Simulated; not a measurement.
## Single-point calculation of TaN

System: TaN (Fm-3m, 2 atoms in the cell).
Method: DFT PBEsol, scalar-relativistic, plane waves, PAW, spin-polarised.

The structure derives from an entry of the Crystallography Open Database.

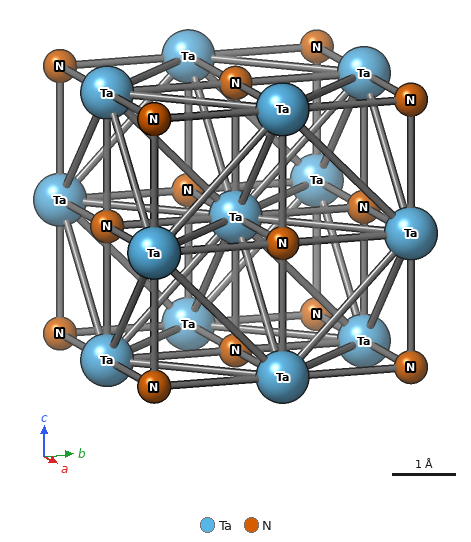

Fig. 1: The structure as given in the input (ball-and-stick view of the cell 4 times as large as that of the calculation, set on its symmetry axes, seen slightly off an axis). An atom can appear more than once, as a periodic image.

**Input file**
```yaml
crystal:
  lattice:
    - [0.0, 2.179, 2.179]
    - [2.179, 0.0, 2.179]
    - [2.179, 2.179, 0.0]
  atoms:
    - { symbol: Ta, position: [0.5, 0.5, 0.5], spin: 1.0 }
    - { symbol: "N", position: [0.0, 0.0, 0.0] }
basis:
  ecutwfc: 420
kpoints:
  mp_grid: { grid: [8, 8, 8] }
hamiltonian:
  xc: pbesol
scf:
  occupations: { method: gaussian, width: 0.1 }
  lower_state_search: "off"
output:
  forces: true
  stress: true
  eigenvalues: true
  populations: true
magnetization:
  spin_polarized: true
```

Run as:
```bash
dft run input.yaml --threads 2 --pin off --max-ram 5120MiB --backend cpu --events-out ev --progress --plain --runs-dir out
```

**What the program printed**
```
Engine: dft, x86_64-unknown-linux-gnu
Pseudopotentials: kind: paw
Pseudopotential: Ta, paw, valence charge 13, recommended cutoff 420 eV (normal), Ta.paw
Pseudopotential: N, paw, valence charge 5, recommended cutoff 420 eV (normal), N.paw
Functional definition: PBEsol
  exchange = pbesol_x
  correlation = pbesol_c
Crystal: 2 atoms, lattice volume = 20.692 Å³
Basis set: ecut = 420 eV, 411 PW (Γ), exchange–correlation on 48×48×48 points (8 copies of the dense FFT grid, shifted against one another)
Bands: 14, of which v1, the nominal top of the filled ones, is band 9 counted from 1 (8 counted from 0)
Symmetry: 48 space group operations
Space group: Fm-3m (ITA 225), of the structure as read, at distance tolerance 2.7e-5 Å
Magnetic group: BNS 225.116 (UNI 1618), of the structure as read, at distance tolerance 2.7e-5 Å
k-points: 29 of 512
Non-local potential: Ta, projectors of the file, l = 0: 3, l = 1: 2, l = 2: 2, l = 3: 1
Non-local potential: N, projectors of the file, l = 0: 2, l = 1: 2, l = 2: 1
PAW form: soft (Blöchl's): semilocal exchange-correlation on the pseudo side does not see the compensation charge
PAW frozen core: Ta, regenerated for the run's functional, and the local potential with it (the file was generated under x = pbe(κ = 0.804, μ = 0.2195149727645171), c = pbe(β = 0.06672455060314922))
PAW frozen core: N, regenerated for the run's functional, and the local potential with it (the file was generated under x = pbe(κ = 0.804, μ = 0.2195149727645171), c = pbe(β = 0.06672455060314922))
PAW one-centre angular grid: Ta, 590 points (default); XC on 64 Gauss nodes
PAW one-centre angular grid: N, 110 points (default); XC on 64 Gauss nodes
Initial density: superposition of atomic densities (chi_scale 0.1, normalization cell, long waves kept (reshape's long-wave potential 0.00 eV rms))
Starting moments: Σ|m| = 1 μB on 1 of 2 sites
Initial wavefunctions: pseudopotential atomic-orbital guess
Functional: x = pbesol(κ = 0.804, μ = 0.12345679012345678), c = pbesol(β = 0.046)
iter 1 solved again at ethr=2.62e-3 eV; its pass at ethr=3.10e-3 eV (dr2=4.72e-1 eV) is discarded
SCF iter   1: F=—  HF=-10186.986573 eV  |F-HF|=—  |Δ(HF+E_count)|=         —  Δρ=4.75e-2 (↑4.75e-2 ↓4.43e-2)  dr2=4.71e-1  dr2_m=2.88e-1  M=0.189 μB ∫|m|=0.205 μB  β_m=0.30  ethr=2.62e-3  ⟨swp⟩=1.0  Hψ=5202  notcnv=0
preconditioner: auto → none  [metal: Δε(μ)=0.045 eV  Ē_g=12.558 eV  σ=0.100 eV  W_gap=0.25  n_scr=8 (ndim 8)  ℏωp=25.8 eV  f_vac=0.000  D(μ)=1.54/eV (n_scr^D=14)  sad-step TF]
SCF iter   2: F=—  HF=-10186.977380 eV  |F-HF|=—  |Δ(HF+E_count)|=   9.19e-3  Δρ=3.31e-2 (↑3.31e-2 ↓3.26e-2)  dr2=1.52e-1  dr2_m=1.55e-1  M=0.140 μB ∫|m|=0.156 μB  β_m=0.30  ethr=2.62e-3  ⟨swp⟩=1.9  Hψ=1008  notcnv=0
SCF iter   3: F=—  HF=-10186.993819 eV  |F-HF|=—  |Δ(HF+E_count)|=   1.64e-2  Δρ=2.30e-2 (↑2.14e-2 ↓2.30e-2)  dr2=1.77e-2  dr2_m=8.24e-2  M=0.109 μB ∫|m|=0.124 μB  β_m=0.30  ethr=8.46e-4  ⟨swp⟩=2.3  Hψ=1277  notcnv=0  defer=7
SCF iter   4: F=—  HF=-10187.009841 eV  |F-HF|=—  |Δ(HF+E_count)|=   1.60e-2  Δρ=1.56e-2 (↑1.54e-2 ↓1.56e-2)  dr2=1.23e-4  dr2_m=4.55e-2  M=0.076 μB ∫|m|=0.091 μB  β_m=0.30  ethr=9.86e-5  ⟨swp⟩=1.3  Hψ=1035  notcnv=0  defer=9
SCF iter   5: F=—  HF=-10187.018799 eV  |F-HF|=—  |Δ(HF+E_count)|=   8.96e-3  Δρ=1.16e-2 (↑1.16e-2 ↓1.15e-2)  dr2=3.57e-5  dr2_m=2.51e-2  M=0.053 μB ∫|m|=0.068 μB  β_m=0.30  ethr=6.81e-7  ⟨swp⟩=2.2  Hψ=1291  notcnv=0  defer=9
SCF iter   6: F=—  HF=-10187.024033 eV  |F-HF|=—  |Δ(HF+E_count)|=   5.23e-3  Δρ=8.51e-3 (↑8.51e-3 ↓8.51e-3)  dr2=2.07e-6  dr2_m=1.37e-2  M=0.038 μB ∫|m|=0.051 μB  β_m=0.30  ethr=1.99e-7  ⟨swp⟩=2.1  Hψ=1298  notcnv=0  defer=9
SCF iter   7: F=—  HF=-10187.027005 eV  |F-HF|=—  |Δ(HF+E_count)|=   2.97e-3  Δρ=6.29e-3 (↑6.29e-3 ↓6.27e-3)  dr2=3.58e-7  dr2_m=7.47e-3  M=0.028 μB ∫|m|=0.039 μB  β_m=0.30  ethr=1.15e-8  ⟨swp⟩=2.9  Hψ=1516  notcnv=0  defer=9
Mixer restart at iter 7: flushing history
spin-set hold released at iteration 7 (site moments contracting): the magnetisation degrees of freedom join the quasi-Newton model from the next iteration; the mixer history was flushed
SCF iter   8: F=—  HF=-10187.028695 eV  |F-HF|=—  |Δ(HF+E_count)|=   1.69e-3  Δρ=4.63e-3 (↑4.63e-3 ↓4.62e-3)  dr2=1.34e-7  dr2_m=4.06e-3  M=0.021 μB ∫|m|=0.030 μB  β_m=0.65  ethr=1.99e-9  ⟨swp⟩=3.0  Hψ=1588  notcnv=0  defer=9
SCF iter   9: F=—  HF=-10187.030929 eV  |F-HF|=—  |Δ(HF+E_count)|=   2.23e-3  Δρ=3.11e-4 (↑3.11e-4 ↓2.62e-4)  dr2=9.33e-7  dr2_m=1.55e-5  M=0.001 μB ∫|m|=0.004 μB  β_m=0.82  ethr=7.46e-10  ⟨swp⟩=4.1  Hψ=2097  notcnv=0  defer=9
SCF iter  10: F=—  HF=-10187.030946 eV  |F-HF|=—  |Δ(HF+E_count)|=   1.70e-5  Δρ=1.72e-4 (↑5.67e-5 ↓1.72e-4)  dr2=4.49e-6  dr2_m=2.15e-6  M=0.000 μB ∫|m|=0.001 μB  β_m=0.91  ethr=7.46e-10  ⟨swp⟩=3.3  Hψ=1698  notcnv=0  defer=9
SCF iter  11: F=—  HF=-10187.030953 eV  |F-HF|=—  |Δ(HF+E_count)|=   6.09e-6  Δρ=1.81e-4 (↑1.81e-4 ↓1.15e-4)  dr2=1.92e-5  dr2_m=2.30e-7  M=0.000 μB ∫|m|=0.000 μB  β_m=0.91  ethr=7.46e-10  ⟨swp⟩=3.1  Hψ=1638  notcnv=0  defer=9
iter 12 did not close the SCF: its close was put off for a magnetic moment that had not settled (scf_convergence_deferred on its scf_iter line)
SCF iter  12: F=-10187.030948 eV  HF=-10187.030948 eV  |F-HF|=3.87e-9  |Δ(HF+E_count)|=   4.73e-6  Δρ=7.45e-6 (↑5.62e-6 ↓7.45e-6)  dr2=1.83e-9  dr2_m=7.85e-9  M=-0.000 μB ∫|m|=0.000 μB  β_m=0.96  ethr=5.56e-10  ⟨swp⟩=4.3  Hψ=3967  notcnv=0
SCF iter  13: F=-10187.030948 eV  HF=-10187.030948 eV  |F-HF|=1.09e-11  |Δ(HF+E_count)|=   6.60e-9  Δρ=2.54e-7 (↑2.54e-7 ↓2.39e-7)  dr2=2.35e-11  dr2_m=5.90e-12  M=-0.000 μB ∫|m|=0.000 μB  ethr=1.02e-11  ⟨swp⟩=1.0  Hψ=2348  notcnv=0
WARN: the starting moments were not kept: the SCF closed with an absolute magnetisation of 1.5e-6 μB, where they sum to 1 μB in size (1 site). That is at most 0.1 of that sum. Measured as dr2_m measures the in/out step, that magnetisation stands 4.4e-13 eV from none, at or under the dr2_threshold of 1.0e-7 eV: it is no larger than a step whose dr2_m would equal this threshold. The system may hold no moment; this SCF shows only that its start led to no more than that. To try another start: raise the starting moments (crystal.atoms[].spin, magnetization.per_species, magnetization.initial_magnetization, or on a non-collinear deck that types none of these the spinor_matrix: blocks that start its atoms; where the total moment is fixed, keep their sum and leave initial_magnetization as it is; typed ones take the place of any that the run laid by itself, positive ones on a crystal's lanthanoids without a Hubbard term where scf.initial_density.shell_occupations: [] is typed) or, if the notice of its spin-set hold's release reads "site moments contracting" or "site moments show no strong build", lengthen the hold (scf.mixing.spin_hold: { on: { confirm: 4 } }). Each may lead to a state that holds a moment. A second SCF, from the converged charge density, with the starting moments and any scf.initial_density.shell_occupations laid on it anew, would have followed, and was not run: the deck does not ask for one (magnetization.retry_lost_moments is false, the default). To let it run, set magnetization.retry_lost_moments: true and run the deck again, where that key's refused combinations let it; where memory then withholds it, that run's warning says so.
SCF 1 converged in 13 iterations: F = -10187.030948 eV  dr2 = 2.35e-11
  greatest PAW one-centre occupation: 1.000 electrons in one spin orbital (limit 2), on the Ta atom at site 0 (counted from 0), in its partial waves of l = 0
```

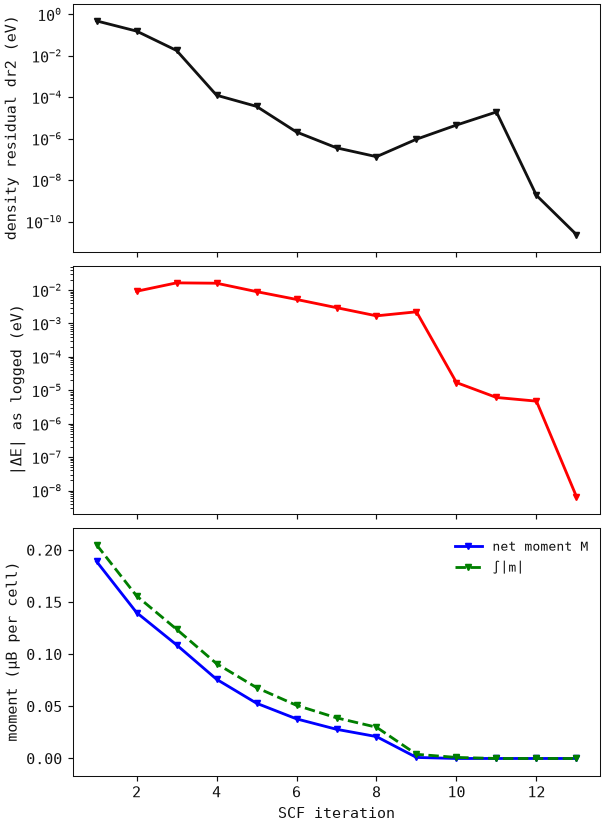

Fig. 2: Convergence of the self-consistent field: density residual dr2, size of the energy change and magnetic moment against the SCF iteration. The residual falls unevenly and jumps up by a factor of two or more 3 times on the way down. The net moment goes from 0.2 to 0.0 μB per cell, and ∫|m| falls to zero.

```
SCF converged after 13 iterations
Magnetization: -0.0000 μB (9.0000 up, 9.0000 down)
Absolute magnetization: 0.0000 μB (∫|ρ↑−ρ↓|, with the PAW one-centre terms)
Spin contamination: 0.0000 ħ² per cell (⟨S²⟩ above its minimum at these occupations)
Per-site moments (μB) at R_I (Å): [(-4.867735214908145e-7, 0.8988374999999998), (-3.594806025589123e-8, 0.8988374999999998)]
Free energy (F): -10187.030948 eV
Harris-Foulkes:  -10187.030948 eV  (|F-HF|=1.09e-11)
Internal energy: -10187.027793 eV  (E = F + TS)
E sigma→0 (E₀):  -10187.029371 eV
Entropy (-TS):   -0.003155 eV (-1.577 meV/atom)
Fermi energy:    22.228298 eV
--- Per-component energies (eV) ---
  E_band       = -36.038360
  E_kinetic    = 502.704251
  E_local      = -566.475629  (includes V_loc(G=0)·N_el)
  E_nonlocal   = 63.163698
  E_hartree    = 191.359244
  E_xc         = -278.724064
  E_vxc        = -282.768454  (∫ρ·V_xc dr)
  E_paw        = -8395.776726  (= ΣΔE_a)
  E_vpaw       = -135.380820  (= ΣTr[D̂ρ^β])
  E_aug_tail   = 0.000235  (compensation charges beyond the density's cutoff)
  E_ewald      = -1703.520548
  E_core_change = 0.241745  (= ΣΔE_core)
  E_smearing   = -0.003155  (= −TS)
  E_closure    = 0.000000  (closes the sum)
  Σ components = -10187.030948   (vs F -10187.030948, Δ=0.00e0)
--- Forces (eV/Å), atoms counted from 1 ---
  atom   1  Ta     0.00000000    -0.00000000    -0.00000000
  atom   2  N     -0.00000000     0.00000000    -0.00000000
  max |Σ_I F_I| component: 2.57e-29 eV/Å
--- Stress (GPa, compression-positive) ---
        4.629747      -0.000000      -0.000000
        0.000000       4.629747      -0.000000
        0.000000       0.000000       4.629747
  P = ⅓ Tr σ = 4.6297 GPa (46.297 kbar)
--- Band table (eV; the first three rows and the last of 58) ---
  k-point 0 ↑: bands = ["-47.1751", "-13.4175", "-13.4175", "-13.4175", "3.1673", "18.3052", "18.3052", "18.3052", "19.9808", "19.9808", "19.9808", "22.2286", "22.2286", "23.9370"]
  k-point 1 ↑: bands = ["-47.1655", "-13.5686", "-13.4309", "-13.4309", "3.5583", "16.7190", "17.2082", "17.2082", "20.5285", "20.5285", "20.5798", "23.6334", "23.6334", "24.9653"]
  k-point 2 ↑: bands = ["-47.1425", "-13.9171", "-13.4629", "-13.4629", "4.5676", "14.3732", "15.7262", "15.7262", "21.3843", "21.7664", "21.7664", "26.2376", "26.2376", "26.7753"]
  k-point 28 ↓: bands = ["-47.0883", "-13.9865", "-13.9865", "-13.7646", "5.1537", "14.5480", "15.2867", "15.2867", "21.9858", "21.9858", "25.9308", "26.5044", "26.8969", "32.4455"]
--- Löwdin populations: 2 sites ---
  site symbol       q [e]    m [muB]
     0     Ta     12.2395    -0.0000
     1      N      5.6830    -0.0000
  spilling = 0.004306 (of n_electrons = 18.000000)
```

**File populations.tsv**
```
# site	symbol	l	j	q_up	q_dn
# orbitals = lowdin
# n_electrons = 18.000000
# spilling = 0.004306
0	Ta	0_5S	-	0.974951	0.974951
0	Ta	0_6S	-	0.237647	0.237648
0	Ta	1_5P	-	2.992371	2.992371
0	Ta	2_5D	-	1.914761	1.914762
1	N	0_2S	-	0.723004	0.723004
1	N	1_2P	-	2.118508	2.118508
```

**Results in brief**

```csv
quantity,value
outcome,converged
space group (tolerance 0.01 Å),Fm-3m (225)
electrons treated,18
free energy,−10187.0309 eV
Fermi energy,22.228 eV
gap on the k-point mesh,none (metallic)
net moment of the cell,0.00 μB
integrated absolute moment,0.00 μB
pressure,4.63 GPa
largest force (length of the vector),under 0.001 eV/Å
hardware,"2 threads of Intel Xeon @ 2.50GHz (Skylake/Cascade Lake), 32 GiB of memory available, shared host"
wall time,1.6 s (CPU time 2.7 s)
peak memory,0.34 GiB
```

The program warns: some starting moments were not kept. Spin–orbit coupling is left out, which matters for Ta.
